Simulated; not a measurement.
**C3H8AlN: one molecule under many settings**

Aim: run C3H8AlN under a spread of inputs, and see what each costs and gives.

Computed with an electronic-structure code, Gaussian basis. Level: the settings change from run to run.

## Step 1: The molecule

The structure was relaxed beforehand with PBE0-D4 in a triple-zeta def2 set.

13 atoms, charge 0, spin multiplicity 1.

Atoms are counted from 1 here; the program's logs count them from 0.

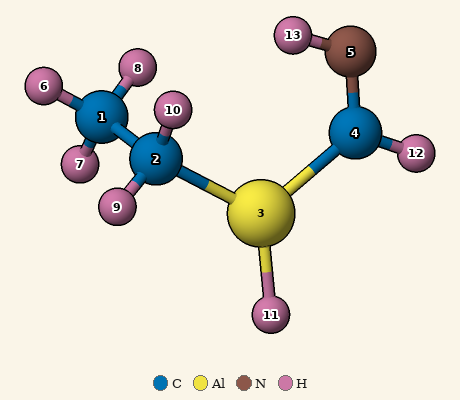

The structure; carbon blue, aluminium yellow, nitrogen brown, hydrogen pink; atoms are numbered from 1 in the order of the file.

## Step 2: B2PLYP/cc-pVDZ

Options: unrestricted orbitals.

The input, in.yaml:

```yaml
crystal:
  periodic: [false, false, false]
  atoms:
    - {symbol: C, position_ang: [-1.128657, 0.380002, 1.320795]}
    - {symbol: C, position_ang: [0.375813, 0.140507, 1.129799]}
    - {symbol: Al, position_ang: [0.762527, -1.102858, -0.336537]}
    - {symbol: C, position_ang: [0.569623, -0.346281, -2.163254]}
    - {symbol: N, position_ang: [0.301113, 0.885201, -2.371981]}
    - {symbol: H, position_ang: [-1.329435, 1.084973, 2.132812]}
    - {symbol: H, position_ang: [-1.660444, -0.544244, 1.565734]}
    - {symbol: H, position_ang: [-1.596684, 0.787582, 0.419915]}
    - {symbol: H, position_ang: [0.809615, -0.246156, 2.058185]}
    - {symbol: H, position_ang: [0.877710, 1.098707, 0.946557]}
    - {symbol: H, position_ang: [1.150562, -2.629893, -0.115452]}
    - {symbol: H, position_ang: [0.680830, -0.939268, -3.082363]}
    - {symbol: H, position_ang: [0.207927, 1.397028, -1.489412]}
basis:
  gaussian: {orbitals: cc-pVDZ}
magnetization: {spin_polarized: true, initial_magnetization: 0}
hamiltonian: {xc: {name: B2PLYP}}
output: {forces: true}
```

Command:

```sh
dft run in.yaml --threads 4 --pin off --events-out ev --progress --plain --max-ram 10444MiB
```

Output, cut to the lines that bear on the results:

```text
Functional definition: B2PLYP
  name "B2PLYP"
  cite "Grimme, J. Chem. Phys. 124, 034108 (2006) doi:10.1063/1.2148954"
  cite "Becke, Phys. Rev. A 38, 3098 (1988) doi:10.1103/PhysRevA.38.3098"
  cite "Lee, Yang & Parr, Phys. Rev. B 37, 785 (1988) doi:10.1103/PhysRevB.37.785"
[...]
1054 factors; integrals over basis functions are off by at most 1.4e-3 eV
[...]
mean field -11312.82301734 eV, -415.7385777803 hartree, gradient 4.8e-6 eV, S^2 0.000000; 0 other end points of the search recorded, 0 dependent functions left out
9 core orbitals not correlated: weight in the atoms' cores, before any rotation towards them, 1.000 or more for the frozen orbitals, at most 0.000 for the correlated occupied ones
reference -11312.82319135 eV, -415.7385841751 hartree; 14, 14 occupied and 91, 91 virtual orbitals, 1054 factors
second order -21.78702493 eV of doubles, -0.00000000 eV of singles
[...]
Total energy: -11318.70568808 eV, -415.9547619427 hartree
Atom 0 at    -1.128657     0.380002     1.320795 Å, force     0.016127     0.026889     0.037739 eV/Å
Atom 1 at     0.375813     0.140507     1.129799 Å, force     0.007087    -0.066905    -0.015283 eV/Å
Atom 2 at     0.762527    -1.102858    -0.336537 Å, force     0.097136    -0.257202    -0.101108 eV/Å
Atom 3 at     0.569623    -0.346281    -2.163254 Å, force     0.189122    -0.853674     0.344349 eV/Å
Atom 4 at     0.301113     0.885201    -2.371981 Å, force    -0.228619     1.004694    -0.631613 eV/Å
Atom 5 at    -1.329435     1.084973     2.132812 Å, force    -0.068396     0.195359     0.224488 eV/Å
Atom 6 at    -1.660444    -0.544244     1.565734 Å, force    -0.152501    -0.261787     0.070056 eV/Å
Atom 7 at    -1.596684     0.787582     0.419915 Å, force    -0.125132     0.119575    -0.254266 eV/Å
Atom 8 at     0.809615    -0.246156     2.058185 Å, force     0.111792    -0.091737     0.268934 eV/Å
Atom 9 at     0.877710     1.098707     0.946557 Å, force     0.129371     0.271326    -0.058688 eV/Å
Atom 10 at     1.150562    -2.629893    -0.115452 Å, force     0.005069    -0.027663     0.022189 eV/Å
Atom 11 at     0.680830    -0.939268    -3.082363 Å, force     0.033899    -0.164003    -0.254896 eV/Å
Atom 12 at     0.207927     1.397028    -1.489412 Å, force    -0.014957     0.105126     0.348098 eV/Å
Dipole moment:     0.025447    -0.083333     0.378413 e Å
```

Wall time 2.5 s (4 threads of AMD EPYC 9R45, shared host); peak memory 0.51 GiB.

Largest force 1.209 eV/Å, dipole 1.87 D, ⟨S²⟩ 0.000.

## Step 3: SPW92/def2-SVP

Set apart from the defaults: a grid of angular degree 47.

in.yaml: that of step 2 with these lines changed.

```diff
@@ -17,5 +17,4 @@
 basis:
-  gaussian: {orbitals: cc-pVDZ}
-magnetization: {spin_polarized: true, initial_magnetization: 0}
-hamiltonian: {xc: {name: B2PLYP}}
+  gaussian: {orbitals: def2-SVP, final_grid: {core_spheres: 20, valence_spheres: 16, degree: 47}}
+hamiltonian: {xc: {name: SPW92}}
 output: {forces: true}
```

The command is unchanged.

Output, cut to the lines that bear on the results:

```text
Functional definition: SPW92
  name "SPW92"
  cite "Dirac, Proc. Camb. Phil. Soc. 26, 376 (1930) doi:10.1017/S0305004100016108"
  cite "Slater, Phys. Rev. 81, 385 (1951) doi:10.1103/PhysRev.81.385"
  cite "Perdew & Wang, Phys. Rev. B 45, 13244 (1992) doi:10.1103/PhysRevB.45.13244"
[...]
1303 factors; their error is unknown
[...]
mean field -11249.61852985 eV, -413.4158557067 hartree, gradient 2.9e-5 eV, S^2 0.000000; 0 other end points of the search recorded, 0 dependent functions left out
[...]
reference -11249.61856788 eV, -413.4158571041 hartree; 23, 23 occupied and 91, 91 virtual orbitals, 1303 factors
Total energy: -11249.61856788 eV, -413.4158571041 hartree
Atom 0 at    -1.128657     0.380002     1.320795 Å, force     0.841178    -0.184787    -0.151565 eV/Å
Atom 1 at     0.375813     0.140507     1.129799 Å, force    -0.660377    -0.247454    -0.400523 eV/Å
[...]
Atom 3 at     0.569623    -0.346281    -2.163254 Å, force    -0.009350     0.033673     0.605819 eV/Å
Atom 4 at     0.301113     0.885201    -2.371981 Å, force    -0.037348     0.094866    -0.682988 eV/Å
Atom 5 at    -1.329435     1.084973     2.132812 Å, force    -0.131784     0.396801     0.455163 eV/Å
Atom 6 at    -1.660444    -0.544244     1.565734 Å, force    -0.320706    -0.498100     0.140212 eV/Å
Atom 7 at    -1.596684     0.787582     0.419915 Å, force    -0.276898     0.238433    -0.512856 eV/Å
Atom 8 at     0.809615    -0.246156     2.058185 Å, force     0.271248    -0.228182     0.484232 eV/Å
Atom 9 at     0.877710     1.098707     0.946557 Å, force     0.296962     0.526402    -0.121284 eV/Å
Atom 10 at     1.150562    -2.629893    -0.115452 Å, force     0.045148    -0.202461     0.055433 eV/Å
Atom 11 at     0.680830    -0.939268    -3.082363 Å, force     0.089778    -0.451886    -0.532322 eV/Å
Atom 12 at     0.207927     1.397028    -1.489412 Å, force    -0.068485     0.365505     0.693681 eV/Å
Dipole moment:     0.009689    -0.049787     0.399775 e Å
```

Wall time 0.5 s (4 threads of AMD EPYC 9R45, shared host); peak memory 0.51 GiB.

Largest force 0.874 eV/Å, dipole 1.94 D.

## Step 4: r2SCANh/6-31G

Set apart from the defaults: charge +1, multiplicity 2, restricted open-shell orbitals, the search for lower states set to full.

in.yaml: that of step 3 with these lines changed.

```diff
@@ -17,4 +17,6 @@
 basis:
-  gaussian: {orbitals: def2-SVP, final_grid: {core_spheres: 20, valence_spheres: 16, degree: 47}}
-hamiltonian: {xc: {name: SPW92}}
-output: {forces: true}
+  gaussian: {orbitals: 6-31G}
+total_charge: 1
+magnetization: {spin_polarized: false, initial_magnetization: 1}
+hamiltonian: {xc: {name: r2SCANh}}
+scf: {lower_state_search: full}
```

The command is unchanged.

Output, cut to the lines that bear on the results:

```text
Functional definition: r2SCANh
  name "r2SCANh"
  cite "Bursch, Neugebauer, Ehlert & Grimme, J. Chem. Phys. 156, 134105 (2022) doi:10.1063/5.0086040"
  cite "Furness, Kaplan, Ning, Perdew & Sun, J. Phys. Chem. Lett. 11, 8208 (2020) doi:10.1021/acs.jpclett.0c02405"
  cite "Furness, Kaplan, Ning, Perdew & Sun, J. Phys. Chem. Lett. 11, 9248 (2020) doi:10.1021/acs.jpclett.0c03077"
  parent r2scan
[...]
907 factors; integrals over basis functions are off by at most 2.4e-4 eV
[...]
mean field -11312.33908259 eV, -415.7207935062 hartree, gradient 2.1e-5 eV, S^2 0.750000; 11 other end points of the search recorded, 0 dependent functions left out
reference -11312.33909378 eV, -415.7207939174 hartree; 23, 22 occupied and 42, 43 virtual orbitals, 907 factors
Total energy: -11312.33909378 eV, -415.7207939174 hartree
```

Wall time 3.1 s (4 threads of AMD EPYC 9R45, shared host); peak memory 0.51 GiB.

## Step 5: wB97X-V/ANO-RCC-VTZP

Options: high accuracy.

in.yaml: that of step 4 with these lines changed.

```diff
@@ -17,6 +17,4 @@
 basis:
-  gaussian: {orbitals: 6-31G}
-total_charge: 1
-magnetization: {spin_polarized: false, initial_magnetization: 1}
-hamiltonian: {xc: {name: r2SCANh}}
-scf: {lower_state_search: full}
+  gaussian: {orbitals: ANO-RCC-VTZP}
+hamiltonian: {xc: {name: wB97X-V}}
+accuracy: high
```

Same command.

Output, cut to the lines that bear on the results:

```text
Functional definition: wB97X-V
  name "wB97X-V"
  cite "Mardirossian & Head-Gordon, Phys. Chem. Chem. Phys. 16, 9904 (2014) doi:10.1039/C3CP54374A"
  cite "Becke, J. Chem. Phys. 107, 8554 (1997) doi:10.1063/1.475007"
  cite "Vydrov & Van Voorhis, J. Chem. Phys. 133, 244103 (2010) doi:10.1063/1.3521275"
[...]
      + integral(e_c_pw_opposite_spin*poly(b97_u_opposite, cos0, cos1)) + vv10(b, c)
5130 factors; integrals over basis functions are off by at most 3.6e-9 eV
749 factors; integrals over basis functions are off by at most 1.6e-9 eV
[...]
mean field -11341.23347835 eV, -416.7826429652 hartree, gradient 4.6e-8 eV, S^2 0.000000; 0 other end points of the search recorded, 0 dependent functions left out
reference -11341.23347797 eV, -416.7826429512 hartree; 23, 23 occupied and 243, 243 virtual orbitals, 5130 factors
Total energy: -11341.23347797 eV, -416.7826429512 hartree
Relativity: scalar
```

It took 44 s on 4 threads of AMD EPYC 9R45, shared host; peak memory 3.3 GiB.

## Step 6: LC-wPBE/aug-cc-pVDZ

Set apart from the defaults: the search for lower states set to full.

in.yaml: that of step 5 with these lines changed.

```diff
@@ -17,4 +17,5 @@
 basis:
-  gaussian: {orbitals: ANO-RCC-VTZP}
-hamiltonian: {xc: {name: wB97X-V}}
-accuracy: high
+  gaussian: {orbitals: aug-cc-pVDZ}
+hamiltonian: {xc: {name: LC-wPBE}}
+scf: {lower_state_search: full}
+output: {forces: true}
```

Same command.

Output, cut to the lines that bear on the results:

```text
Functional definition: LC-wPBE
  name "LC-wPBE"
  cite "Vydrov & Scuseria, J. Chem. Phys. 125, 234109 (2006) doi:10.1063/1.2409292"
  cite "Heyd & Scuseria, J. Chem. Phys. 120, 7274 (2004) doi:10.1063/1.1668634"
  cite "Ernzerhof & Perdew, J. Chem. Phys. 109, 3313 (1998) doi:10.1063/1.476928"
  cite "Perdew, Burke & Ernzerhof, Phys. Rev. Lett. 77, 3865 (1996) doi:10.1103/PhysRevLett.77.3865"
  parent pbe
[...]
1768 factors; their error is unknown
1028 factors; integrals over basis functions are off by at most 5.4e-6 eV
[...]
mean field -11322.38349746 eV, -416.0899189446 hartree, gradient 2.7e-5 eV, S^2 0.000000; 0 other end points of the search recorded, 0 dependent functions left out
[...]
reference -11322.38349748 eV, -416.0899189452 hartree; 23, 23 occupied and 168, 168 virtual orbitals, 1768 factors
Total energy: -11322.38349748 eV, -416.0899189452 hartree
[...]
Atom 3 at     0.569623    -0.346281    -2.163254 Å, force     0.036237    -0.141572     0.050669 eV/Å
Atom 4 at     0.301113     0.885201    -2.371981 Å, force    -0.046101     0.216548    -0.078063 eV/Å
Atom 5 at    -1.329435     1.084973     2.132812 Å, force    -0.013817     0.087355     0.101178 eV/Å
Atom 6 at    -1.660444    -0.544244     1.565734 Å, force    -0.071717    -0.132200     0.039515 eV/Å
Atom 7 at    -1.596684     0.787582     0.419915 Å, force    -0.063050     0.062062    -0.127239 eV/Å
Atom 8 at     0.809615    -0.246156     2.058185 Å, force     0.040563    -0.041396     0.137324 eV/Å
Atom 9 at     0.877710     1.098707     0.946557 Å, force     0.056577     0.140869    -0.023968 eV/Å
Atom 10 at     1.150562    -2.629893    -0.115452 Å, force     0.007782    -0.005028    -0.015938 eV/Å
Atom 11 at     0.680830    -0.939268    -3.082363 Å, force     0.015692    -0.078896    -0.120229 eV/Å
Atom 12 at     0.207927     1.397028    -1.489412 Å, force     0.001538     0.004510     0.037838 eV/Å
Dipole moment:     0.044150    -0.169024     0.441890 e Å
```

Wall time 1.6 s (4 threads of AMD EPYC 9R45, shared host); peak memory 0.51 GiB.

Largest force 0.235 eV/Å, dipole 2.28 D.

(Continued in part 2 of 2.)
